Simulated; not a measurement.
# The crystal structure of La₂Si₂O₇

La₂Si₂O₇, monoclinic, space group P2₁/c (No. 14), with a = 5.429 Å, b = 8.755 Å, c = 14.176 Å and β = 112.2°. Cell and atoms were relaxed with PBEsol.

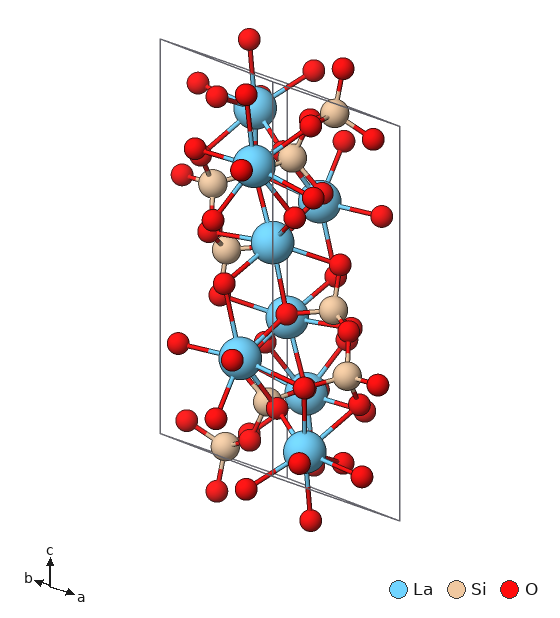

Thin lines mark the conventional cell. Atoms beyond the cell are drawn where they complete the neighbours of those inside.

Each La has eight O neighbours, 2.30–2.86 Å away. Around each Si lie four O, at the corners of a tetrahedron, 1.62–1.66 Å away. The SiO₄ tetrahedra share corners with one another. The bonds link all atoms into one three-dimensional net.

The conventional cell holds 4 formula units in 623.8 Å³, which makes a density of 4.75 g/cm³.

The run (cell relaxation, PBEsol, La2Si2O7, 44 atoms, k-mesh 5×3×2, cutoff 420 eV) took 6.6 min on 4 threads of Arm Neoverse V1, shared host.
